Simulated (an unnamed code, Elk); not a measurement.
## Polarisability and absorbance of two-dimensional ZnBr2 (model structure)

Aim: how much light one layer of ZnBr2 (model structure) absorbs, and at which energies. The cell was made here by substitution or stacking, whether or not such a phase is known. The cell is first relaxed with the unnamed code.

Main program and level: Elk 11.2.3 (patched build); DFT, PBE, all-electron APW+lo, Dirac cores, scalar-relativistic bands, independent-particle optical response without local fields.

## (1) The starting structure

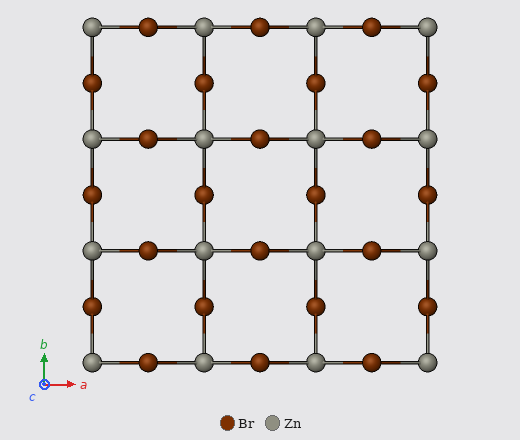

The cell as given, from above (bromine brown, zinc grey). 3×3×1 cells are drawn. Some periodic images of atoms are drawn too.

The cell holds 3 atoms: 2 Br and 1 Zn. Cell: a = 4.068 Å, b = 4.068 Å, c = 29.665 Å, α = 90.0°, β = 90.0°, γ = 90.0°. All Cl replaced by Br in a single layer of ZnCl2. Vacuum lies along c. The height across the vacuum is the one that the program set for its solve, not the one typed.

Structure file:

```cif
data_structure
_symmetry_space_group_name_H-M 'P 1'
_symmetry_Int_Tables_number 1
_cell_length_a 4.0677
_cell_length_b 4.0677
_cell_length_c 29.6652
_cell_angle_alpha 90.000
_cell_angle_beta 90.000
_cell_angle_gamma 90.000
_cell_volume 490.85
loop_
_atom_site_label
_atom_site_type_symbol
_atom_site_fract_x
_atom_site_fract_y
_atom_site_fract_z
_atom_site_occupancy
Br1 Br 0.50000 0.00000 0.36406 1
Br2 Br 0.00000 0.50000 0.26521 1
Zn3 Zn 0.00000 0.00000 0.31464 1
```

## (2) Relaxation

Spectra hang on bond lengths, so the cell is first brought to its minimum.

This step: DFT, PBE, plane-wave PAW, default files, scalar-relativistic, relaxation (unnamed code).

input.yaml reads:

```yaml
crystal:
  lattice:
    - [4.06773006, 0.0, 0.0]
    - [0.0, 4.06773006, 0.0]
    - [0.0, 0.0, 18.6675]
  atoms:
    - { symbol: Br, position: [0.5, 0.0, 0.57854864] }
    - { symbol: Br, position: [0.0, 0.5, 0.42145136] }
    - { symbol: Zn, position: [0.0, 0.0, 0.5] }
  periodic: [true, true, false]
kpoints:
  mp_grid: { grid: [6, 6, 1] }
scf:
  occupations: { method: fermi_dirac, width: 0.05 }
hamiltonian:
  xc: pbe
output:
  forces: true
  stress: true
relax:
  f_tol: 0.02
  max_steps: 50
  cell: {}
```

The run is started by

```
$ dft run input.yaml --threads 4 --pin off --max-ram 8192MiB --backend cpu --events-out ev --progress --plain --runs-dir out
```

Numbers of over 12 decimals in the logs are rounded to 6 here.

What it wrote:

```text
Warning: crystal.periodic: the lattice vector that does not repeat stood 0.000° off the slab's normal, 18.668 Å along it as the deck builds it. The run solves the slab on a vector along the normal, 29.665 Å long, with every atom where it was (on the deck's vector they left 15.73 Å outside them, and the widest stretch free of ions among them is 1.47 Å). A fractional position that the run reports is one of the run's ce [...]
crystal.periodic: the lattice vector that does not repeat stood 0.000° off the slab's normal, 18.668 Å along it as the deck builds it. The run solves the slab on a vector along the normal, 29.665 Å long, with every atom where it was (on the deck's vector they left 15.73 Å outside them, and the widest stretch free of ions among them is 1.47 Å). A fractional position that the run reports is one of the run's cell, which [...]
Engine: dft, aarch64-unknown-linux-gnu
Pseudopotentials: kind: paw
Pseudopotential: Br, paw, valence charge 7, recommended cutoff 420 eV (normal), Br.paw
Pseudopotential: Zn, paw, valence charge 12, recommended cutoff 420 eV (normal), Zn.paw
Functional definition: PBE
  parameter kappa = 0.804
  parameter beta = 0.066725
  exchange = pbe_x(kappa = kappa, mu = beta*pi^2/3)
  correlation = pbe_c(beta = beta)
Crystal: 3 atoms, lattice volume = 490.854 Å³
Basis set: ecut = 420 eV, 9635 PW (Γ), exchange–correlation on 60×60×400 points (8 copies of the dense FFT grid, shifted against one another)
Bands: 17, of which v1, the nominal top of the filled ones, is band 13 counted from 1 (12 counted from 0)
Symmetry: 8 space group operations
Space group: P-4m2 (ITA 115), of the structure as read, at distance tolerance 7.9e-5 Å
k-points: 10 of 36
Non-local potential: Br, projectors of the file, l = 0: 2, l = 1: 2, l = 2: 2
Non-local potential: Zn, projectors of the file, l = 0: 2, l = 1: 2, l = 2: 3, l = 3: 1
PAW form: soft (Blöchl's): semilocal exchange-correlation on the pseudo side does not see the compensation charge
PAW one-centre angular grid: Br, 110 points (default); XC on 64 Gauss nodes
PAW one-centre angular grid: Zn, 590 points (default); XC on 64 Gauss nodes
Initial density: superposition of atomic densities (neutral atoms: chi_scale 0, normalization atom), corrected by the library's trained network
Initial wavefunctions: pseudopotential atomic-orbital guess
Functional: x = pbe(κ = 0.804, μ = 0.219515), c = pbe(β = 0.066725)
SCF iter   1: F=—  HF=-8888.042886 eV  |F-HF|=—  |Δ(HF+E_count)|=         —  Δρ=2.59e-4  dr2=6.29e-4  ethr=1.77e-3  ⟨swp⟩=12.5  Hψ=1448  notcnv=0
preconditioner: auto → Resta (q_TF=auto, 1.672 Å⁻¹)  ε∞=1.6  [insulator: Δε(μ)=3.140 eV  Ē_g=11.111 eV  σ=0.050 eV  W_gap=1.00  n_scr=42 (ndim 8)  ℏωp=8.5 eV  f_vac=0.779  D(μ)=0.00/eV (n_scr^D=0)  ε∞_Penn≈1.6  vacuum switching on, ρ_ref=9.0e-3 e/Å³]
SCF iter   2: F=—  HF=-8888.044486 eV  |F-HF|=—  |Δ(HF+E_count)|=   1.60e-3  Δρ=1.93e-4  dr2=4.68e-4  ethr=2.42e-6  ⟨swp⟩=4.2  Hψ=590  notcnv=0
SCF iter   3: F=—  HF=-8888.044513 eV  |F-HF|=—  |Δ(HF+E_count)|=   2.65e-5  Δρ=1.04e-4  dr2=6.53e-5  ethr=1.80e-6  ⟨swp⟩=2.0  Hψ=234  notcnv=0
SCF iter   4: F=—  HF=-8888.044712 eV  |F-HF|=—  |Δ(HF+E_count)|=   1.99e-4  Δρ=4.38e-5  dr2=1.34e-5  ethr=2.51e-7  ⟨swp⟩=2.2  Hψ=336  notcnv=0
SCF iter   5: F=—  HF=-8888.044711 eV  |F-HF|=—  |Δ(HF+E_count)|=   1.37e-6  Δρ=2.47e-5  dr2=5.44e-6  ethr=5.16e-8  ⟨swp⟩=2.9  Hψ=304  notcnv=0
SCF iter   6: F=—  HF=-8888.044710 eV  |F-HF|=—  |Δ(HF+E_count)|=   8.68e-7  Δρ=6.18e-6  dr2=3.30e-7  ethr=2.09e-8  ⟨swp⟩=2.2  Hψ=286  notcnv=0
SCF iter   7: F=-8888.044710 eV  HF=-8888.044710 eV  |F-HF|=6.06e-8  |Δ(HF+E_count)|=   6.59e-8  Δρ=2.34e-6  dr2=7.76e-8  ethr=3.85e-10  ⟨swp⟩=6.0  Hψ=825  notcnv=0
SCF 1 converged in 7 iterations: F = -8888.044710 eV  dr2 = 7.76e-8
  greatest PAW one-centre occupation: 0.986 electrons in one spin orbital (limit 2), on the Zn atom at site 2 (counted from 0), in its partial waves of l = 2
relax step   1: F+E_penalty+E_count = -8888.04470956 eV  Δ(F+E_penalty+E_count) = +0.000e0 eV  max|allowed force component| = 2.797e-1 eV/Å  Δτ_max = 0.0000 Å  P = -1.305 N/m  Ω = 490.854 Å³  fix = [c, alpha, beta]  reactions: c +0.000 N/m  (7 SCF iters, dr2 threshold 1.00e-7 eV, accepted)
Crystal: 3 atoms, lattice volume = 480.826 Å³
Basis set: ecut = 420 eV, 9427 PW (Γ), exchange–correlation on 60×60×400 points (8 copies of the dense FFT grid, shifted against one another)
Initial density: handed on by an earlier stage of this run
Initial wavefunctions: those handed on with the density
iter 1 solved again at ethr=7.69e-6 eV; its pass at ethr=3.10e-3 eV (dr2=2.00e-3 eV) is discarded
SCF iter   1: F=—  HF=-8888.076305 eV  |F-HF|=—  |Δ(HF+E_count)|=         —  Δρ=5.80e-4  dr2=1.94e-3  ethr=7.69e-6  ⟨swp⟩=3.2  Hψ=1441  notcnv=0
preconditioner: auto → Resta (q_TF=auto, 1.678 Å⁻¹)  ε∞=1.6  [insulator: Δε(μ)=3.292 eV  Ē_g=11.247 eV  σ=0.050 eV  W_gap=1.00  n_scr=34 (ndim 8)  ℏωp=8.6 eV  f_vac=0.780  D(μ)=0.00/eV (n_scr^D=0)  ε∞_Penn≈1.6  vacuum switching on, ρ_ref=9.2e-3 e/Å³]
SCF iter   2: F=—  HF=-8888.075867 eV  |F-HF|=—  |Δ(HF+E_count)|=   4.39e-4  Δρ=2.70e-4  dr2=1.93e-4  ethr=7.46e-6  ⟨swp⟩=2.0  Hψ=223  notcnv=0
SCF iter   3: F=—  HF=-8888.075882 eV  |F-HF|=—  |Δ(HF+E_count)|=   1.55e-5  Δρ=8.47e-5  dr2=2.55e-5  ethr=7.41e-7  ⟨swp⟩=2.7  Hψ=318  notcnv=0
SCF iter   4: F=—  HF=-8888.075889 eV  |F-HF|=—  |Δ(HF+E_count)|=   6.45e-6  Δρ=5.21e-5  dr2=8.18e-6  ethr=9.82e-8  ⟨swp⟩=2.0  Hψ=282  notcnv=0
SCF iter   5: F=-8888.075886 eV  HF=-8888.075886 eV  |F-HF|=1.30e-7  |Δ(HF+E_count)|=   2.84e-6  Δρ=9.09e-6  dr2=2.95e-7  ethr=1.15e-9  ⟨swp⟩=5.3  Hψ=1032  notcnv=0
SCF 2 converged in 5 iterations: F = -8888.075886 eV  dr2 = 2.95e-7
relax step   2: F+E_penalty+E_count = -8888.07588591 eV  Δ(F+E_penalty+E_count) = -3.118e-2 eV  max|allowed force component| = 1.258e-2 eV/Å  Δτ_max = 0.0376 Å  P = -0.611 N/m  Ω = 480.826 Å³  energy of the carried Pulay correction = +3.989e-4 eV  fix = [c, alpha, beta]  reactions: c -0.000 N/m  (5 SCF iters, dr2 threshold 3.00e-7 eV, accepted)
Crystal: 3 atoms, lattice volume = 468.063 Å³
Basis set: ecut = 420 eV, 9171 PW (Γ), exchange–correlation on 60×60×400 points (8 copies of the dense FFT grid, shifted against one another)
iter 1 solved again at ethr=1.74e-6 eV; its pass at ethr=3.10e-3 eV (dr2=4.54e-4 eV) is discarded
SCF iter   1: F=—  HF=-8888.088700 eV  |F-HF|=—  |Δ(HF+E_count)|=         —  Δρ=3.32e-4  dr2=5.31e-4  ethr=1.74e-6  ⟨swp⟩=4.3  Hψ=1564  notcnv=0
preconditioner: auto → Resta (q_TF=auto, 1.685 Å⁻¹)  ε∞=1.6  [insulator: Δε(μ)=3.377 eV  Ē_g=11.298 eV  σ=0.050 eV  W_gap=1.00  n_scr=34 (ndim 8)  ℏωp=8.8 eV  f_vac=0.778  D(μ)=0.00/eV (n_scr^D=0)  ε∞_Penn≈1.6  vacuum switching on, ρ_ref=9.3e-3 e/Å³]
SCF iter   2: F=—  HF=-8888.088639 eV  |F-HF|=—  |Δ(HF+E_count)|=   6.04e-5  Δρ=1.67e-4  dr2=1.23e-4  ethr=1.74e-6  ⟨swp⟩=1.6  Hψ=248  notcnv=0
SCF iter   3: F=—  HF=-8888.088669 eV  |F-HF|=—  |Δ(HF+E_count)|=   2.93e-5  Δρ=3.60e-5  dr2=1.01e-5  ethr=4.71e-7  ⟨swp⟩=2.5  Hψ=312  notcnv=0
SCF iter   4: F=—  HF=-8888.088668 eV  |F-HF|=—  |Δ(HF+E_count)|=   9.97e-7  Δρ=1.67e-5  dr2=9.89e-7  ethr=3.89e-8  ⟨swp⟩=2.7  Hψ=353  notcnv=0
SCF iter   5: F=-8888.088667 eV  HF=-8888.088668 eV  |F-HF|=1.56e-7  |Δ(HF+E_count)|=   6.73e-8  Δρ=8.07e-6  dr2=1.72e-7  ethr=1.15e-9  ⟨swp⟩=6.5  Hψ=835  notcnv=0
SCF 3 converged in 5 iterations: F = -8888.088667 eV  dr2 = 1.72e-7
relax step   3: F+E_penalty+E_count = -8888.08866749 eV  Δ(F+E_penalty+E_count) = -1.278e-2 eV  max|allowed force component| = 8.098e-2 eV/Å  Δτ_max = 0.0124 Å  P = -0.208 N/m  Ω = 468.063 Å³  energy of the carried Pulay correction = +9.188e-4 eV  fix = [c, alpha, beta]  reactions: c -0.000 N/m  (5 SCF iters, dr2 threshold 3.00e-7 eV, accepted)
[...]
relax step   4: F+E_penalty+E_count = -8888.09565294 eV  Δ(F+E_penalty+E_count) = -6.985e-3 eV  max|allowed force component| = 2.743e-2 eV/Å  Δτ_max = 0.0364 Å  P = +0.059 N/m  Ω = 453.655 Å³  energy of the carried Pulay correction = +1.523e-3 eV  fix = [c, alpha, beta]  reactions: c +0.000 N/m  (6 SCF iters, dr2 threshold 3.00e-7 eV, accepted)
[...]
relax step   5: F+E_penalty+E_count = -8888.09576475 eV  Δ(F+E_penalty+E_count) = -1.118e-4 eV  max|allowed force component| = 2.877e-4 eV/Å  Δτ_max = 0.0039 Å  P = -0.001 N/m  Ω = 454.004 Å³  energy of the carried Pulay correction = +1.508e-3 eV  fix = [c, alpha, beta]  reactions: c -0.000 N/m  (5 SCF iters, dr2 threshold 4.70e-8 eV, accepted)
Basis set: ecut = 420 eV, 8963 PW (Γ), exchange–correlation on 54×54×400 points (8 copies of the dense FFT grid, shifted against one another)
Initial wavefunctions: pseudopotential atomic-orbital guess (no wavefunctions were taken with the density)
iter 1 solved again at ethr=1.55e-6 eV; its pass at ethr=3.10e-3 eV (dr2=4.04e-4 eV) is discarded
SCF iter   1: F=—  HF=-8888.094170 eV  |F-HF|=—  |Δ(HF+E_count)|=         —  Δρ=4.02e-5  dr2=2.02e-6  ethr=1.55e-6  ⟨swp⟩=4.3  Hψ=2083  notcnv=0
eigensolver tolerance schedule: the retry pair's looser diagonalisation over-reported the residual by 198.51 of it (diagonalisation noise at 0.11 of the residual, at the tolerance the schedule requests for it); recorded, not acted on — ethr = c·dr2/N_el stays at c = 1.0e-1
preconditioner: auto → Resta (q_TF=auto, 1.694 Å⁻¹)  ε∞=1.6  [insulator: Δε(μ)=3.386 eV  Ē_g=11.299 eV  σ=0.050 eV  W_gap=1.00  n_scr=34 (ndim 8)  ℏωp=8.9 eV  f_vac=0.775  D(μ)=0.00/eV (n_scr^D=0)  ε∞_Penn≈1.6  vacuum switching on, ρ_ref=9.3e-3 e/Å³]
SCF iter   2: F=—  HF=-8888.094220 eV  |F-HF|=—  |Δ(HF+E_count)|=   5.05e-5  Δρ=5.06e-5  dr2=5.46e-6  ethr=7.78e-9  ⟨swp⟩=3.5  Hψ=418  notcnv=0
SCF iter   3: F=—  HF=-8888.094221 eV  |F-HF|=—  |Δ(HF+E_count)|=   3.83e-7  Δρ=8.22e-6  dr2=2.37e-7  ethr=7.78e-9  ⟨swp⟩=2.1  Hψ=274  notcnv=0
SCF iter   4: F=—  HF=-8888.094220 eV  |F-HF|=—  |Δ(HF+E_count)|=   2.78e-7  Δρ=1.58e-6  dr2=1.81e-8  ethr=9.10e-10  ⟨swp⟩=2.4  Hψ=294  notcnv=0
SCF iter   5: F=—  HF=-8888.094220 eV  |F-HF|=—  |Δ(HF+E_count)|=   1.60e-9  Δρ=6.43e-7  dr2=6.18e-10  ethr=6.97e-11  ⟨swp⟩=3.3  Hψ=346  notcnv=0
SCF iter   6: F=—  HF=-8888.094220 eV  |F-HF|=—  |Δ(HF+E_count)|=   1.63e-9  Δρ=1.62e-7  dr2=4.52e-11  ethr=2.38e-12  ⟨swp⟩=2.3  Hψ=298  notcnv=0
SCF iter   7: F=-8888.094220 eV  HF=-8888.094220 eV  |F-HF|=3.27e-11  |Δ(HF+E_count)|=  1.31e-10  Δρ=2.90e-8  dr2=1.28e-12  ethr=1.00e-12  ⟨swp⟩=8.0  Hψ=1076  notcnv=0
SCF 6 converged in 7 iterations: F = -8888.094220 eV  dr2 = 1.28e-12
relax step   6: F+E_penalty+E_count = -8888.09422023 eV  Δ(F+E_penalty+E_count) = +1.545e-3 eV  max|allowed force component| = 2.937e-4 eV/Å  Δτ_max = 0.0000 Å  P = -0.001 N/m  Ω = 454.004 Å³  fix = [c, alpha, beta]  reactions: c -0.000 N/m  stress off target by 5.17e-4 N/m on what of the cell is left free  SCF on the basis re-selected at this cell (its energy is not comparable with the rows above)  (7 SCF iters)
basis re-selected at this cell: Δ(F+E_penalty+E_count) = +1.545e-3 eV, ΔP = +0.000 N/m vs the last step (what re-selecting the basis moved, of the pressure what is left beyond the Pulay correction that the steps carried, after the strain that the cell walked since its last selection, with what the two solves' SCF thresholds leave and, on support functions, any second-order correction that the steps lacked; it is no measure of the basis error at this ecutwfc). The dense FFT grid was sized anew with the basis: this SCF ran on 27×27×200 points, the steps before it on 30×30×200, so part of this shift can come from that change (see relax.cell in the input reference). [rest of the remark cut]
SCF converged after 7 iterations
Free energy (F): -8888.094220 eV
Harris-Foulkes:  -8888.094220 eV  (|F-HF|=3.27e-11)
Internal energy: -8888.094220 eV  (E = F + TS)
E sigma→0 (E₀):  -8888.094220 eV
Fermi energy:    -5.236292 eV
--- Per-component energies (eV) ---
  E_band       = -307.994183
  E_kinetic    = 395.711429
  E_local      = -26720.919253  (includes V_loc(G=0)·N_el)
  E_nonlocal   = 757.415481
  E_hartree    = 12970.524774
  E_xc         = -664.008794
  E_vxc        = -256.235254  (∫ρ·V_xc dr)
  E_paw        = -6324.097678  (= ΣΔE_a)
  E_vpaw       = -425.015823  (= ΣTr[D̂ρ^β])
  E_aug_tail   = -0.000347  (compensation charges beyond the density's cutoff)
  E_ewald      = 10697.280170
  E_smearing   = -0.000000  (= −TS)
  E_closure    = 0.000000  (closes the sum)
  Σ components = -8888.094220   (vs F -8888.094220, Δ=0.00e0)
--- Forces (eV/Å), atoms counted from 1 ---
  atom   1  Br     0.00000000     0.00000000     0.00029366
  atom   2  Br     0.00000000     0.00000000    -0.00029366
  atom   3  Zn     0.00000000     0.00000000     0.00000000
  max |Σ_I F_I| component: 1.01e-27 eV/Å
--- 2D stress c σ (N/m, compression-positive) ---
       -0.000517       0.000000      -0.000000
        0.000000      -0.000517       0.000000
       -0.000000       0.000000      -0.000000
  P = ½ c Tr σ = -0.0005 N/m
--- Relaxed structure (5 steps of the walk, 5 accepted, 1 SCFs on fresh bases) ---
  F+E_penalty+E_count = -8888.09422023 eV   max|allowed force component| = 2.937e-4 eV/Å   (the final SCF, on the basis selected at the relaxed cell)
  cell:  # Å, volume = 454.0044 Å³
    - [3.912066, 0, 0]
    - [0, 3.912066, 0.0]
    - [0, 0.0, 29.665227]
  atoms:
    - { symbol: Br, position: [0.500000, 0, 0.364574] }
    - { symbol: Br, position: [0, 0.500000, 0.264698] }
    - { symbol: Zn, position: [0, 0, 0.314636] }
```

Wall time 8.8 s (4 threads of Arm Neoverse V2, shared host); peak memory 0.64 GiB.

With the open boundary the program solves in a cell lengthened to 29.7 Å along the normal; volumes below are of that cell.

Step by step:

| step | energy less that of the first step (eV) | largest force component (eV/Å) | volume (Å³) |
| --- | --- | --- | --- |
| 1 | 0.0000 | 0.2797 | 490.85 |
| 2 | -0.0312 | 0.0126 | 480.83 |
| 3 | -0.0440 | 0.0810 | 468.06 |
| 4 | -0.0509 | 0.0274 | 453.66 |
| 5 | -0.0511 | 0.0003 | 454.00 |
| 6* | -0.0495 | 0.0003 | 454.00 |

Relaxation steps marked * repeat the geometry before them on a plane-wave basis chosen anew for their cell, so energy and pressure can jump there.

The run keeps the 8 symmetry operations that it works with, so distortions that break them were not tested.

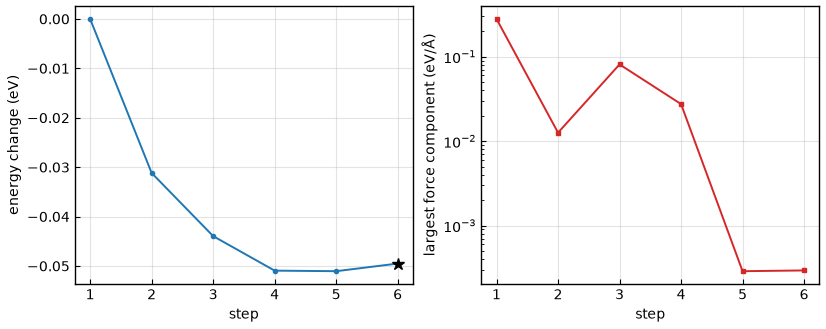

Energy and largest force along the relaxation. Stars mark steps on a basis chosen anew.

| cell as run | before | after | change |
| --- | --- | --- | --- |
| a (Å) | 4.068 | 3.912 | -3.8 % |
| b (Å) | 4.068 | 3.912 | -3.8 % |

The atoms that moved most (Å, along periodic axes as changes of fractional coordinates times the final cell, across vacuum about the mean position):

| atom | dx | dy | dz | length |
| --- | --- | --- | --- | --- |
| Br1 | 0.000 | 0.000 | 0.015 | 0.015 |
| Br2 | 0.000 | 0.000 | -0.015 | 0.015 |

The relaxed structure:

```cif
data_structure
_symmetry_space_group_name_H-M 'P 1'
_symmetry_Int_Tables_number 1
_cell_length_a 3.9121
_cell_length_b 3.9121
_cell_length_c 29.6652
_cell_angle_alpha 90.000
_cell_angle_beta 90.000
_cell_angle_gamma 90.000
_cell_volume 454.00
loop_
_atom_site_label
_atom_site_type_symbol
_atom_site_fract_x
_atom_site_fract_y
_atom_site_fract_z
_atom_site_occupancy
Br1 Br 0.50000 0.00000 0.36457 1
Br2 Br 0.00000 0.50000 0.26470 1
Zn3 Zn 0.00000 0.00000 0.31464 1
```

The relaxation ends with a largest force component of 2.9e-4 eV/Å.

[end of part 1 of 2]

[Machine, clock and banner lines and Python warnings are left out of the logs.]

[Logs are printed without paths, hosts, clocks, repeated set-up lines and the standing remarks that a program may print on its own settings, such as how far it seeks lower states.]

[Hosts, paths, dates, database ids (printed as entryN), source tags and the programs' standing remarks are cut or masked in the printed files.]
